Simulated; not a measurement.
**Single-point calculation, with input and output: ZrSi$_{2}$**

The run: single-point calculation of ZrSi$_{2}$ (6 atoms in the cell). Method and program: DFT PBE, scalar-relativistic, plane waves, PAW, no spin polarisation.

The structure derives from an entry of the Crystallography Open Database. It belongs to a series of runs on one base structure; here: atom 4 moved 0.75 A. Figures and captions count atoms from 1; the log counts them from 0 in places.

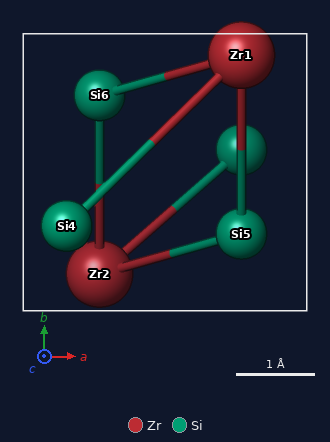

The structure (ball-and-stick view of the cell of the calculation, set on other vectors, along the c axis; atoms are numbered from 1 in the order of the input). An atom can appear more than once, as a periodic image.

**Input file**
```yaml
crystal:
  lattice:
    - [1.852590331, -7.3940130659, 0.0]
    - [1.852590331, 7.3940130659, 0.0]
    - [0.0, 0.0, 3.6790720407]
  atoms:
    - { symbol: Zr, position: [0.8673466182, 0.0772558967, 0.76933647] }
    - { symbol: Zr, position: [0.0780135394, 0.8665889755, 0.26933647] }
    - { symbol: Si, position: [0.5257800235, 0.4188224914, 0.76933647] }
    - { symbol: Si, position: [0.5834996613, 0.6934877644, 0.15331765] }
    - { symbol: Si, position: [0.2229923841, 0.7216101308, 0.76933647] }
    - { symbol: Si, position: [0.7223677735, 0.2222347414, 0.26933647] }
basis:
  ecutwfc: 420
kpoints:
  mp_grid: { grid: [10, 10, 10] }
hamiltonian:
  xc: pbe
scf:
  occupations: { method: gaussian, width: 0.15 }
output:
  forces: true
  stress: true
  eigenvalues: true
```

Run on 2 threads of AMD EPYC (Zen 3), 64 GiB of memory available, shared host.

Command:
```bash
dft run input.yaml --threads 2 --pin off --max-ram 5120MiB --backend cpu --events-out ev --progress --plain --runs-dir out
```

**The program's output**
```
basis.fft_grid_basis auto: the FFT boxes are laid along the combinations [[1, 1, 0], [0, 1, 0], [0, 0, 1]] of the cell's own vectors, 3.705, 7.623 and 3.679 Å long. The dense box has 25×54×25 points. Along the cell's own vectors, as sized, it would have 54×54×25, 2.16 times as many. basis.fft_grid_basis: typed keeps the cell's own vectors: state it where this run's energies or levels are differenced outside the engine with another run's, or held beside a run that keeps those vectors.
Engine: dft, x86_64-unknown-linux-gnu
Pseudopotentials: kind: paw
Pseudopotential: Zr, paw, valence charge 12, recommended cutoff 420 eV (normal), Zr.paw
Pseudopotential: Si, paw, valence charge 4, recommended cutoff 420 eV (normal), Si.paw
Functional definition: PBE
  parameter kappa = 0.804
  parameter beta = 0.06672455060314922
  exchange = pbe_x(kappa = kappa, mu = beta*pi^2/3)
  correlation = pbe_c(beta = beta)
Crystal: 6 atoms, lattice volume = 100.792 Å³
Basis set: ecut = 420 eV, 1979 PW (Γ), FFT grids on a1+a2, a2, a3, exchange–correlation on 50×108×50 points (8 copies of the dense FFT grid, shifted against one another)
Bands: 26, of which v1, the nominal top of the filled ones, is band 20 counted from 1 (19 counted from 0)
Symmetry: 1 space group operations
Space group: P1 (ITA 1), of the structure as read, at distance tolerance 4.7e-5 Å
k-points: 504 of 1000 (time reversal used)
Non-local potential: Zr, projectors of the file, l = 0: 3, l = 1: 2, l = 2: 2, l = 3: 2
Non-local potential: Si, projectors of the file, l = 0: 2, l = 1: 2, l = 2: 2
PAW form: soft (Blöchl's): semilocal exchange-correlation on the pseudo side does not see the compensation charge
PAW one-centre angular grid: Zr, 590 points (default); XC on 64 Gauss nodes
PAW one-centre angular grid: Si, 110 points (default); XC on 64 Gauss nodes
Initial density: superposition of atomic densities (neutral atoms: chi_scale 0, normalization atom), corrected by the library's trained network
Initial wavefunctions: pseudopotential atomic-orbital guess
Functional: x = pbe(κ = 0.804, μ = 0.2195149727645171), c = pbe(β = 0.06672455060314922)
SCF iter   1: F=—  HF=-10911.149858 eV  |F-HF|=—  |Δ(HF+E_count)|=         —  Δρ=4.70e-3  dr2=2.89e-2  ethr=1.77e-3  ⟨swp⟩=6.0  Hψ=66401  notcnv=0
preconditioner: auto → Kerker (q_TF=auto, 2.339 Å⁻¹)  [metal: Δε(μ)=0.007 eV  Ē_g=6.439 eV  σ=0.150 eV  W_gap=0.03  n_scr=18 (ndim 8)  ℏωp=18.1 eV  f_vac=0.000  D(μ)=1.74/eV (n_scr^D=10)]
SCF iter   2: F=—  HF=-10911.146932 eV  |F-HF|=—  |Δ(HF+E_count)|=   2.93e-3  Δρ=2.38e-3  dr2=6.74e-3  ethr=7.22e-5  ⟨swp⟩=1.8  Hψ=19816  notcnv=0
SCF iter   3: F=—  HF=-10911.146582 eV  |F-HF|=—  |Δ(HF+E_count)|=   3.50e-4  Δρ=5.52e-4  dr2=3.68e-4  ethr=1.69e-5  ⟨swp⟩=2.1  Hψ=17173  notcnv=0
SCF iter   4: F=—  HF=-10911.146560 eV  |F-HF|=—  |Δ(HF+E_count)|=   2.22e-5  Δρ=8.54e-5  dr2=1.40e-5  ethr=9.21e-7  ⟨swp⟩=2.2  Hψ=18055  notcnv=0
SCF iter   5: F=—  HF=-10911.146568 eV  |F-HF|=—  |Δ(HF+E_count)|=   8.68e-6  Δρ=2.69e-5  dr2=9.65e-7  ethr=3.50e-8  ⟨swp⟩=2.1  Hψ=21182  notcnv=0
SCF iter   6: F=—  HF=-10911.146568 eV  |F-HF|=—  |Δ(HF+E_count)|=   5.37e-8  Δρ=6.98e-6  dr2=1.32e-7  ethr=2.50e-10  ⟨swp⟩=8.8  Hψ=62773  notcnv=0
SCF iter   7: F=-10911.146568 eV  HF=-10911.146568 eV  |F-HF|=3.23e-9  |Δ(HF+E_count)|=   1.05e-8  Δρ=1.44e-6  dr2=5.33e-9  ethr=2.50e-10  ⟨swp⟩=4.0  Hψ=38077  notcnv=0
SCF 1 converged in 7 iterations: F = -10911.146568 eV  dr2 = 5.33e-9
  greatest PAW one-centre occupation: 0.996 electrons in one spin orbital (limit 2), on the Zr atom at site 0 (counted from 0), in its partial waves of l = 0
```

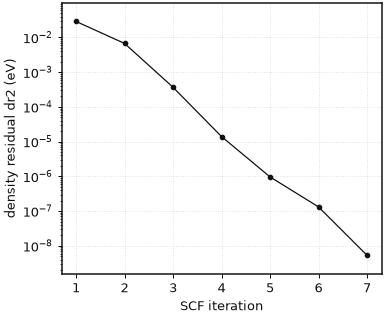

Convergence of the self-consistent field: density residual dr2 against the SCF iteration. The residual falls at every step.

```
SCF converged after 7 iterations
Free energy (F): -10911.146568 eV
Harris-Foulkes:  -10911.146568 eV  (|F-HF|=3.23e-9)
Internal energy: -10911.127092 eV  (E = F + TS)
E sigma→0 (E₀):  -10911.136830 eV
Entropy (-TS):   -0.019476 eV (-3.246 meV/atom)
Fermi energy:    12.399604 eV
--- Per-component energies (eV) ---
  E_band       = -128.434120
  E_kinetic    = 843.956082
  E_local      = -1589.324606  (includes V_loc(G=0)·N_el)
  E_nonlocal   = 265.812963
  E_hartree    = 550.758592
  E_xc         = -551.879020
  E_vxc        = -579.337691  (∫ρ·V_xc dr)
  E_paw        = -7959.579536  (= ΣΔE_a)
  E_vpaw       = -171.057891  (= ΣTr[D̂ρ^β])
  E_aug_tail   = 0.000077  (compensation charges beyond the density's cutoff)
  E_ewald      = -2470.871643
  E_smearing   = -0.019476  (= −TS)
  E_closure    = -0.000000  (closes the sum)
  Σ components = -10911.146568   (vs F -10911.146568, Δ=0.00e0)
--- Forces (eV/Å), atoms counted from 1 ---
  atom   1  Zr     7.80075664     3.64849551    -8.08681197
  atom   2  Zr     0.55226065    -0.49439519    -0.16463277
  atom   3  Si    -0.13001180    -0.41464466    -1.43717427
  atom   4  Si    -8.32622227    -2.85402088     9.69113386
  atom   5  Si     0.11343402     0.02026055     0.09436070
  atom   6  Si    -0.01022283     0.09429046    -0.09686411
  max |Σ_I F_I| component: 1.42e-5 eV/Å
--- Stress (GPa, compression-positive) ---
       10.935654       8.009374     -13.138577
        8.009374       7.140793      -5.549722
      -13.138577      -5.549722      17.974534
  P = ⅓ Tr σ = 12.0170 GPa (120.170 kbar)
--- Band table (eV; the first three rows and the last of 504) ---
  k-point 0: bands = ["-36.2266", "-36.0739", "-14.6797", "-14.4171", "-14.3007", "-14.2660", "-14.1551", "-14.0787", "0.4931", "2.2541", "4.7827", "8.2653", "8.9568", "9.5935", "9.7159", "9.7569", "10.0542", "10.6013", "11.0425", "12.2566", "12.9210", "13.7583", "13.9637", "14.0794", "14.6340", "14.6961"]
  k-point 1: bands = ["-36.2257", "-36.0729", "-14.6869", "-14.4148", "-14.3007", "-14.2822", "-14.1561", "-14.0856", "0.6098", "2.3309", "4.9044", "7.9591", "8.5223", "9.2410", "9.6909", "9.8106", "10.3075", "10.6865", "11.2217", "12.4072", "12.8146", "13.4359", "13.6888", "14.3025", "14.9458", "15.1693"]
  k-point 2: bands = ["-36.2233", "-36.0702", "-14.7078", "-14.4088", "-14.3316", "-14.2916", "-14.1620", "-14.0995", "0.9528", "2.5562", "5.2247", "6.9720", "7.6007", "9.2437", "9.6997", "10.0263", "10.4572", "10.7304", "11.5868", "12.0277", "12.8164", "13.1318", "13.7016", "14.4770", "14.8760", "15.3033"]
  k-point 503: bands = ["-36.2168", "-36.0634", "-14.7779", "-14.4578", "-14.3742", "-14.2803", "-14.1891", "-14.1127", "2.9739", "3.4431", "3.5913", "4.8784", "8.4189", "8.8624", "9.2978", "9.8629", "10.2967", "11.1019", "11.5127", "11.8803", "12.4130", "12.8293", "13.7631", "14.5924", "15.0224", "15.3913"]
```

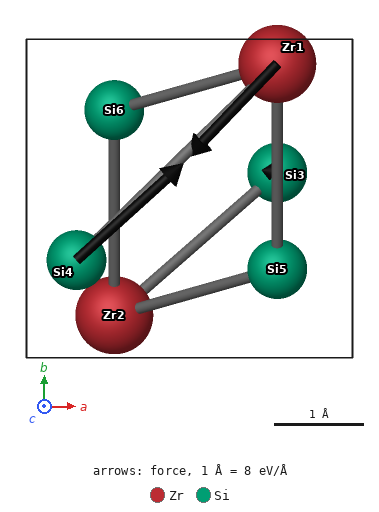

Forces on the atoms as black arrows (ball-and-stick view of the cell of the calculation, set on other vectors, along the c axis; atoms are numbered from 1 in the order of the input); the smallest are left out. The largest act on Si4 (13.09 eV/Å); Zr1 (11.81 eV/Å). The geometry is not a stationary point of this energy.

**Key numbers**

```csv
quantity,value
outcome,converged
space group (tolerance 0.01 Å),P1 (1)
electrons treated,40
free energy,−10911.1466 eV
Fermi energy,12.400 eV
gap on the k-point mesh,none (metallic)
pressure,12.02 GPa
largest force (length of the vector),13.092 eV/Å
wall time,63 s (CPU time 2.1 min)
peak memory,1.2 GiB
```
